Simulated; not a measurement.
## Single-point calculation, with input and output: GeSb4Te7 (charge +0.5)

The run: single-point calculation of GeSb4Te7 (P-3m1, 12 atoms in the cell, total charge +0.5). Method and program: DFT PBE, scalar-relativistic, plane waves, PAW, no spin polarisation.

The structure derives from a Materials Project entry. Figures and captions count atoms from 1; the log counts them from 0 in places.

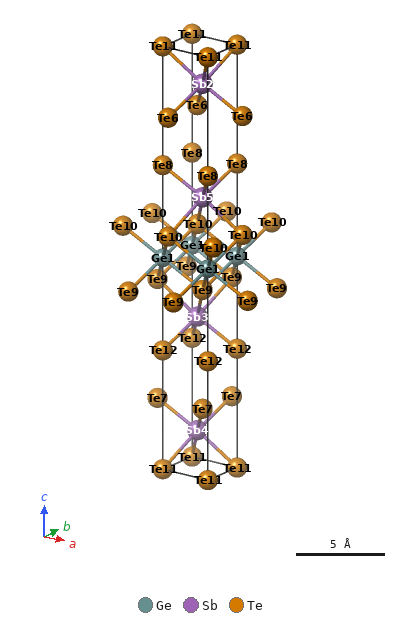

*The structure (ball-and-stick view of the cell of the calculation, seen slightly off an axis; bonded neighbours outside the cell are drawn too; atoms are numbered from 1 in the order of the input).*

## Results in brief

- outcome: converged
- space group (tolerance 0.01 Å): P-3m1 (164)
- electrons treated: 185.500
- free energy: −79098.3033 eV
- Fermi energy: 8.277 eV
- gap on the k-point mesh: none (metallic)
- pressure: 0.35 GPa
- largest force (length of the vector): 0.152 eV/Å
- hardware: 2 threads of Intel Xeon (Granite Rapids), 32 GiB of memory available, shared host
- wall time: 38 s (CPU time 75 s)
- peak memory: 1.3 GiB

## Input file
```yaml
crystal:
  lattice:
    - [4.2893002584, 0.0, 0.0]
    - [-2.1446501292, 3.7146429882, 0.0]
    - [0.0, 0.0, 24.63777845]
  atoms:
    - { symbol: Ge, position: [0.0, 0.0, 0.5] }
    - { symbol: Sb, position: [0.66666667, 0.33333333, 0.91889862] }
    - { symbol: Sb, position: [0.33333333, 0.66666667, 0.3497515] }
    - { symbol: Sb, position: [0.33333333, 0.66666667, 0.08110138] }
    - { symbol: Sb, position: [0.66666667, 0.33333333, 0.6502485] }
    - { symbol: Te, position: [0.33333333, 0.66666667, 0.84973187] }
    - { symbol: Te, position: [0.66666667, 0.33333333, 0.15026813] }
    - { symbol: Te, position: [0.0, 0.0, 0.71897829] }
    - { symbol: Te, position: [0.66666667, 0.33333333, 0.4313943] }
    - { symbol: Te, position: [0.33333333, 0.66666667, 0.5686057] }
    - { symbol: Te, position: [0.0, 0.0, 0.0] }
    - { symbol: Te, position: [0.0, 0.0, 0.28102171] }
total_charge: 0.5
basis:
  ecutwfc: 500
  fft_grid_basis: typed
kpoints:
  mp_grid: { grid: [9, 9, 1] }
hamiltonian:
  xc: pbe
scf:
  occupations: { method: gaussian, width: 0.05 }
output:
  forces: true
  stress: true
  eigenvalues: true
  bader: true
  write_density: true
  volumetric_format: npy
```

Launched with:
```bash
dft run input.yaml --threads 2 --pin off --max-ram 4096MiB --backend cpu --events-out ev --progress --plain --runs-dir out
```

## The program's output
```
Engine: dft, x86_64-unknown-linux-gnu
Pseudopotentials: kind: paw
Pseudopotential: Ge, paw, valence charge 14, recommended cutoff 420 eV (normal), Ge.paw
Pseudopotential: Sb, paw, valence charge 15, recommended cutoff 420 eV (normal), Sb.paw
Pseudopotential: Te, paw, valence charge 16, recommended cutoff 420 eV (normal), Te.paw
Functional definition: PBE
  parameter kappa = 0.804
  parameter beta = 0.06672455060314922
  exchange = pbe_x(kappa = kappa, mu = beta*pi^2/3)
  correlation = pbe_c(beta = beta)
Crystal: 12 atoms, lattice volume = 392.559 Å³
Basis set: ecut = 500 eV, 10007 PW (Γ), exchange–correlation on 64×64×360 points (8 copies of the dense FFT grid, shifted against one another)
Bands: 112, of which v1, the nominal top of the filled ones, is band 93 counted from 1 (92 counted from 0)
Symmetry: 12 space group operations
Space group: P-3m1 (ITA 164), of the structure as read, at distance tolerance 7.3e-5 Å
k-points: 12 of 81
Non-local potential: Ge, projectors of the file, l = 0: 2, l = 1: 2, l = 2: 3, l = 3: 1
Non-local potential: Sb, projectors of the file, l = 0: 2, l = 1: 2, l = 2: 2, l = 3: 2
Non-local potential: Te, projectors of the file, l = 0: 2, l = 1: 2, l = 2: 2, l = 3: 2
PAW form: soft (Blöchl's): semilocal exchange-correlation on the pseudo side does not see the compensation charge
PAW one-centre angular grid: Ge, 590 points (default); XC on 64 Gauss nodes
PAW one-centre angular grid: Sb, 590 points (default); XC on 64 Gauss nodes
PAW one-centre angular grid: Te, 590 points (default); XC on 64 Gauss nodes
Initial density: superposition of atomic densities (neutral atoms scaled as one to the charged cell's electrons: chi_scale 0, normalization atom), corrected by the library's trained network
Initial wavefunctions: pseudopotential atomic-orbital guess
Functional: x = pbe(κ = 0.804, μ = 0.2195149727645171), c = pbe(β = 0.06672455060314922)
SCF iter   1: F=—  HF=-79098.506592 eV  |F-HF|=—  |Δ(HF+E_count)|=         —  Δρ=7.45e-3  dr2=2.87e0  ethr=1.77e-3  ⟨swp⟩=6.5  Hψ=5151  notcnv=0  defer=21
preconditioner: auto → LDOS  [insulator: Δε(μ)=0.051 eV  Ē_g=8.198 eV  σ=0.050 eV  W_gap=0.50  n_scr=96 (ndim 8)  ℏωp=15.2 eV  f_vac=0.029  D(μ)=4.93/eV (n_scr^D=10)  ε∞_Penn≈4.4  β→1.0]
SCF iter   2: F=—  HF=-79098.809276 eV  |F-HF|=—  |Δ(HF+E_count)|=   3.03e-1  Δρ=9.72e-3  dr2=9.30e0  ethr=1.55e-3  ⟨swp⟩=4.0  Hψ=2493  notcnv=0  defer=158  recentre
SCF iter   3: F=—  HF=-79098.327549 eV  |F-HF|=—  |Δ(HF+E_count)|=   4.82e-1  Δρ=2.59e-3  dr2=4.83e-1  ethr=1.55e-3  ⟨swp⟩=3.0  Hψ=1671  notcnv=0  defer=35
SCF iter   4: F=—  HF=-79098.304873 eV  |F-HF|=—  |Δ(HF+E_count)|=   2.27e-2  Δρ=7.54e-4  dr2=1.67e-2  ethr=2.61e-4  ⟨swp⟩=1.6  Hψ=1489  notcnv=0  defer=84
automatic band count: iteration 4 solves 107 bands in place of 112: the levels show a gap, and the empty bands left out lie too high to hold charge; the band table lists the bands solved (type scf.n_extra_bands for more)
SCF iter   5: F=—  HF=-79098.303426 eV  |F-HF|=—  |Δ(HF+E_count)|=   1.45e-3  Δρ=2.80e-4  dr2=6.48e-3  ethr=8.98e-6  ⟨swp⟩=3.1  Hψ=2197  notcnv=0  defer=144
automatic band count: iteration 5 solves 112 bands in place of 107: the levels no longer show a gap clear of their residuals, so the SCF keeps every band
SCF iter   6: F=—  HF=-79098.303241 eV  |F-HF|=—  |Δ(HF+E_count)|=   1.86e-4  Δρ=1.38e-4  dr2=1.79e-4  ethr=3.49e-6  ⟨swp⟩=1.2  Hψ=1550  notcnv=0  defer=143
SCF iter   7: F=—  HF=-79098.303197 eV  |F-HF|=—  |Δ(HF+E_count)|=   4.33e-5  Δρ=3.35e-5  dr2=4.80e-5  ethr=9.64e-8  ⟨swp⟩=2.0  Hψ=2071  notcnv=0  defer=143
SCF iter   8: F=—  HF=-79098.303262 eV  |F-HF|=—  |Δ(HF+E_count)|=   6.43e-5  Δρ=8.92e-6  dr2=2.16e-6  ethr=2.59e-8  ⟨swp⟩=1.0  Hψ=1201  notcnv=0  defer=143
SCF iter   9: F=-79098.303262 eV  HF=-79098.303262 eV  |F-HF|=3.21e-8  |Δ(HF+E_count)|=   1.22e-7  Δρ=3.31e-6  dr2=5.47e-8  ethr=5.39e-11  ⟨swp⟩=12.9  Hψ=7952  notcnv=0
SCF 1 converged in 9 iterations: F = -79098.303262 eV  dr2 = 5.47e-8
  greatest PAW one-centre occupation: 0.998 electrons in one spin orbital (limit 2), on the Ge atom at site 0 (counted from 0), in its partial waves of l = 2
```

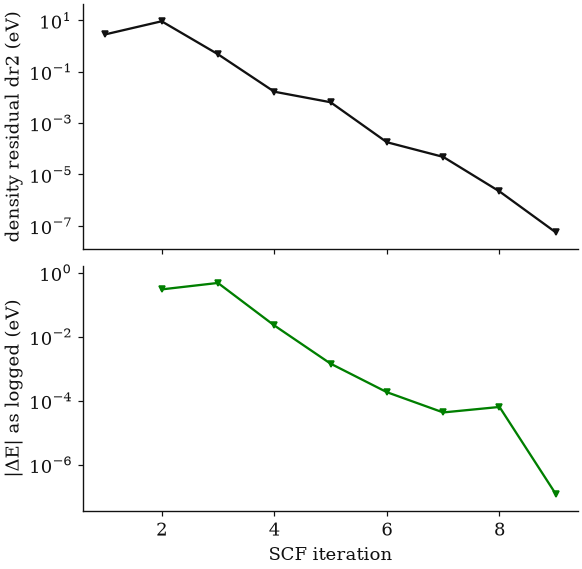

*Convergence of the self-consistent field: density residual dr2 and size of the energy change against the SCF iteration.*

The residual comes down, with one marked jump up, by a factor of about 3, at step 2.

```
SCF converged after 9 iterations
Free energy (F): -79098.303262 eV
Harris-Foulkes:  -79098.303262 eV  (|F-HF|=3.21e-8)
Internal energy: -79098.296865 eV  (E = F + TS)
E sigma→0 (E₀):  -79098.300063 eV
Entropy (-TS):   -0.006397 eV (-0.533 meV/atom)
Fermi energy:    8.276712 eV
--- Per-component energies (eV) ---
  E_band       = -2759.473268
  E_kinetic    = 2187.440631
  E_local      = -19486.108581  (includes V_loc(G=0)·N_el)
  E_nonlocal   = -313.865292
  E_hartree    = 10476.185591
  E_xc         = -1491.905883
  E_vxc        = -1168.004420  (∫ρ·V_xc dr)
  E_paw        = -52946.851515  (= ΣΔE_a)
  E_vpaw       = -4931.314246  (= ΣTr[D̂ρ^β])
  E_aug_tail   = -0.000245  (compensation charges beyond the density's cutoff)
  E_ewald      = -17523.191571
  E_smearing   = -0.006397  (= −TS)
  E_closure    = 0.000000  (closes the sum)
  E_deformation_potential = 6.761784  (in the stress; not in F)
  Σ components = -79098.303262   (vs F -79098.303262, Δ=0.00e0)
--- Forces (eV/Å), atoms counted from 1 ---
  atom   1  Ge     0.00000000     0.00000000     0.00000000
  atom   2  Sb     0.00000000     0.00000000     0.01936515
  atom   3  Sb     0.00000000     0.00000000     0.03025816
  atom   4  Sb     0.00000000    -0.00000000    -0.01936515
  atom   5  Sb    -0.00000000    -0.00000000    -0.03025816
  atom   6  Te    -0.00000000    -0.00000000    -0.11018492
  atom   7  Te     0.00000000     0.00000000     0.11018492
  atom   8  Te     0.00000000     0.00000000     0.15240757
  atom   9  Te     0.00000000    -0.00000000     0.01921307
  atom  10  Te    -0.00000000     0.00000000    -0.01921307
  atom  11  Te    -0.00000000    -0.00000000     0.00000000
  atom  12  Te    -0.00000000    -0.00000000    -0.15240757
  max |Σ_I F_I| component: 2.78e-17 eV/Å
--- Stress (GPa, compression-positive) ---
        0.284176       0.000000       0.000000
        0.000000       0.284176      -0.000000
        0.000000      -0.000000       0.490195
  P = ⅓ Tr σ = 0.3528 GPa (3.528 kbar)
--- Band table (eV; the first three rows and the last of 12) ---
  k-point 0: bands = ["-28.2944", "-28.2944", "-28.2944", "-28.2944", "-28.2914", "-28.2914", "-28.2914", "-28.2914", "-28.2914", "-28.2914", "-28.2292", "-28.2292", "-28.2292", "-28.2292", "-28.2279", "-28.2279", "-28.2259", "-28.2259", "-28.2259", "-28.2259", "-28.1112", "-28.1109", "-28.1072", "-28.1072", "-28.1064", "-28.1064", "-28.0900", "-28.0900", "-28.0899", "-28.0899", "-28.0719", "-28.0633", "-28.0633", "-28.0330", "-28.0330", "-20.9359", "-20.9359", "-20.9355", "-20.9355", "-20.9355", "-20.9355", "-20.9330", "-20.9330", "-20.9330", "-20.9330", "-20.8971", "-20.8968", "-20.8957", "-20.8957", "-20.8953", "-20.8953", "-20.8934", "-20.8934", "-20.8934", "-20.8934", "-16.1682", "-16.1682", "-16.1654", "-16.1624", "-16.1624", "-4.3292", "-4.2530", "-4.0949", "-3.7377", "-3.3530", "-2.6441", "-2.6177", "0.0272", "0.0997", "0.9375", "1.6169", "2.6100", "5.8834", "6.4820", "6.6855", "6.7639", "6.7639", "6.7939", "6.7939", "6.8030", "6.8030", "6.9928", "6.9928", "7.2302", "7.2302", "7.4834", "7.4834", "7.5485", "7.5551", "7.5944", "7.5944", "8.3464", "8.5126", "9.1348", "9.1688", "9.2611", "9.2611", "9.3848", "9.3848", "9.8657", "9.8657", "9.8793", "10.4480", "10.4480", "10.5032", "11.1326", "11.1691", "11.1691", "13.3350", "13.6683", "14.0826", "14.1481"]
  k-point 1: bands = ["-28.2944", "-28.2944", "-28.2943", "-28.2943", "-28.2914", "-28.2914", "-28.2913", "-28.2913", "-28.2913", "-28.2913", "-28.2292", "-28.2292", "-28.2292", "-28.2292", "-28.2278", "-28.2278", "-28.2259", "-28.2259", "-28.2258", "-28.2258", "-28.1111", "-28.1108", "-28.1072", "-28.1072", "-28.1065", "-28.1064", "-28.0899", "-28.0899", "-28.0898", "-28.0897", "-28.0718", "-28.0633", "-28.0633", "-28.0330", "-28.0328", "-20.9359", "-20.9359", "-20.9354", "-20.9354", "-20.9349", "-20.9349", "-20.9333", "-20.9333", "-20.9331", "-20.9331", "-20.8969", "-20.8966", "-20.8958", "-20.8953", "-20.8952", "-20.8948", "-20.8939", "-20.8936", "-20.8935", "-20.8933", "-16.1685", "-16.1681", "-16.1652", "-16.1624", "-16.1622", "-4.2192", "-4.1432", "-3.9885", "-3.6364", "-3.2628", "-2.5795", "-2.5548", "0.0495", "0.0993", "0.8501", "1.4535", "2.3619", "5.7030", "5.7769", "5.8388", "5.9798", "6.1337", "6.3871", "6.4294", "6.5517", "6.5656", "6.6007", "6.7939", "6.8235", "7.1036", "7.1319", "7.6132", "7.6647", "7.6776", "7.9065", "8.1912", "8.2527", "8.3724", "9.2703", "9.3916", "9.4273", "9.5977", "9.6586", "9.8991", "10.0285", "10.0425", "10.3246", "10.4947", "10.6538", "11.0876", "11.3401", "11.3507", "11.5884", "13.2544", "13.3293", "13.7009", "13.7551"]
  k-point 2: bands = ["-28.2944", "-28.2944", "-28.2940", "-28.2940", "-28.2915", "-28.2915", "-28.2911", "-28.2911", "-28.2910", "-28.2910", "-28.2293", "-28.2293", "-28.2291", "-28.2291", "-28.2275", "-28.2275", "-28.2259", "-28.2259", "-28.2254", "-28.2254", "-28.1108", "-28.1106", "-28.1073", "-28.1073", "-28.1066", "-28.1064", "-28.0899", "-28.0898", "-28.0893", "-28.0892", "-28.0716", "-28.0635", "-28.0633", "-28.0330", "-28.0324", "-20.9364", "-20.9364", "-20.9347", "-20.9347", "-20.9339", "-20.9339", "-20.9337", "-20.9337", "-20.9332", "-20.9332", "-20.8969", "-20.8968", "-20.8956", "-20.8952", "-20.8944", "-20.8942", "-20.8941", "-20.8937", "-20.8934", "-20.8931", "-16.1693", "-16.1680", "-16.1649", "-16.1624", "-16.1617", "-3.8967", "-3.8218", "-3.6792", "-3.3458", "-3.0103", "-2.4142", "-2.3917", "0.0080", "0.0743", "0.5310", "0.9653", "1.7417", "4.5814", "4.6347", "4.9894", "5.4127", "5.5697", "5.6875", "5.8357", "5.9004", "6.0093", "6.0983", "6.4281", "6.5596", "6.6813", "6.8344", "7.2312", "7.3111", "7.5515", "7.6919", "7.7255", "8.2091", "8.4822", "9.3549", "9.6714", "9.7055", "9.9607", "10.0554", "10.4392", "10.4461", "10.5280", "11.0429", "11.1006", "11.1332", "11.7246", "11.8249", "11.8865", "12.5176", "12.5880", "12.6720", "13.4446", "13.9463"]
  k-point 11: bands = ["-28.2941", "-28.2941", "-28.2940", "-28.2940", "-28.2910", "-28.2910", "-28.2910", "-28.2910", "-28.2905", "-28.2905", "-28.2292", "-28.2292", "-28.2292", "-28.2292", "-28.2269", "-28.2269", "-28.2252", "-28.2252", "-28.2252", "-28.2252", "-28.1102", "-28.1102", "-28.1079", "-28.1071", "-28.1071", "-28.1065", "-28.0891", "-28.0889", "-28.0889", "-28.0889", "-28.0710", "-28.0636", "-28.0636", "-28.0321", "-28.0321", "-20.9361", "-20.9361", "-20.9350", "-20.9350", "-20.9334", "-20.9334", "-20.9330", "-20.9330", "-20.9328", "-20.9328", "-20.8965", "-20.8965", "-20.8960", "-20.8948", "-20.8944", "-20.8944", "-20.8930", "-20.8930", "-20.8928", "-20.8927", "-16.1694", "-16.1694", "-16.1639", "-16.1616", "-16.1616", "-2.2680", "-2.2674", "-2.2099", "-2.2099", "-2.2015", "-2.2015", "-2.1718", "-0.9062", "-0.9062", "-0.8588", "-0.8588", "0.3096", "3.7185", "3.8021", "3.8021", "4.2070", "4.2070", "4.2404", "4.4269", "4.4269", "4.6157", "5.1908", "5.5130", "5.5130", "5.9593", "5.9593", "5.9661", "6.8531", "7.5531", "7.5531", "7.6757", "7.6757", "7.8154", "9.9126", "10.1309", "10.1309", "10.1446", "10.3763", "10.3763", "11.5117", "11.5117", "11.7765", "11.9848", "12.4543", "12.4543", "13.3588", "13.4835", "13.4835", "14.2180", "14.2180", "14.3562", "14.6007"]
--- Bader charges: 12 sites ---
  site symbol  charge [e]  shift [e]
     0     Ge      0.4435     0.0000
     1     Sb      0.5921     0.0000
     2     Sb      0.5862     0.0000
     3     Sb      0.5921     0.0000
     4     Sb      0.5862     0.0000
     5     Te     -0.2729     0.0000
     6     Te     -0.2729     0.0000
     7     Te     -0.2619     0.0000
     8     Te     -0.4002     0.0000
     9     Te     -0.4002     0.0000
    10     Te     -0.4300     0.0000
    11     Te     -0.2619     0.0000
  estimated error of the sums over rays = 4.9e-4 e
```

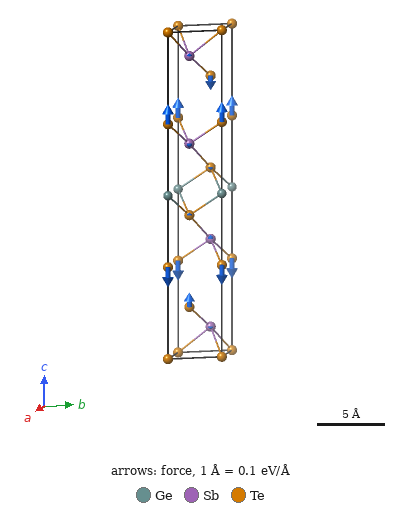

*Forces on the atoms as blue arrows (ball-and-stick view of the cell of the calculation, seen slightly off an axis).*

The largest act on Te8, Te12 (0.15 eV/Å); Te6, Te7 (0.11 eV/Å). Atoms are counted from 1 in the order of the input and aren't labelled in the picture. The geometry is not a stationary point of this energy.

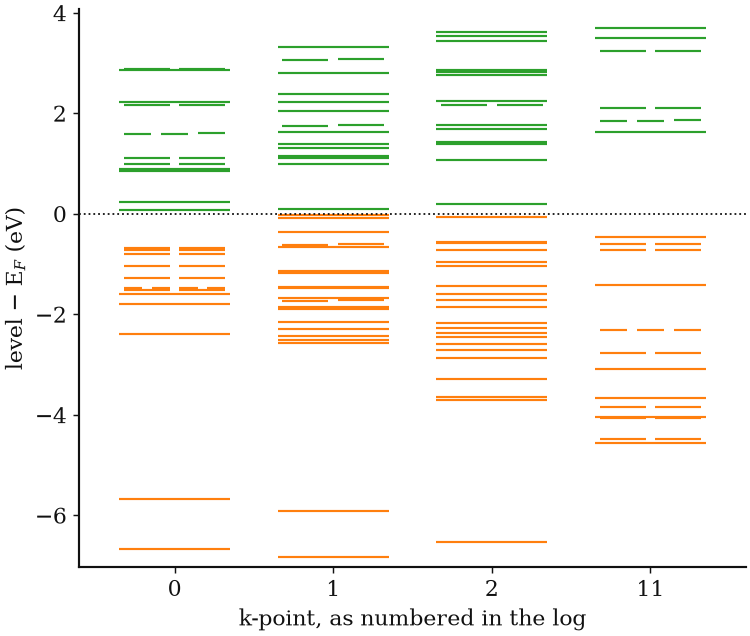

*Kohn–Sham levels near the Fermi level (dotted) at the few k-points that the log prints; levels within 0.02 eV of each other stand side by side.*

The system is metallic on the full mesh.
